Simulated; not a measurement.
# Structure of ZrCu

ZrCu in the orthorhombic space group Cmmm; a = 6.497 Å, b = 6.873 Å and c = 2.976 Å. The picture shows the structure after relaxing cell and atoms with PBEsol.

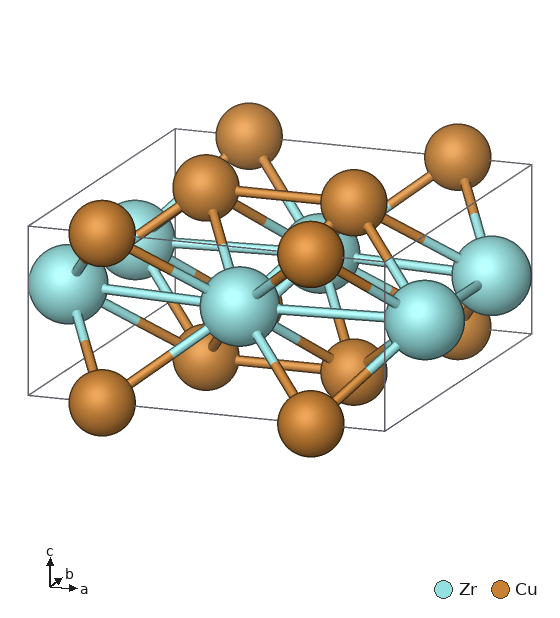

The frame is the conventional cell.

Each Zr has eight Cu and five Zr neighbours, 2.75–3.26 Å away. Each Cu has eight Zr and one Cu neighbours, five at 2.69–2.75 Å and four at 2.88 Å.

The conventional cell holds 4 formula units in 132.9 Å³, which makes a density of 7.73 g/cm³. The structure is taken as given: this run doesn't tell whether it is the form that the compound takes at room conditions.

The run (cell relaxation, PBEsol, ZrCu, 4 atoms, k-mesh 14×10×10, cutoff 420 eV) took 1.7 min on 4 threads of Arm Neoverse V1, shared host.
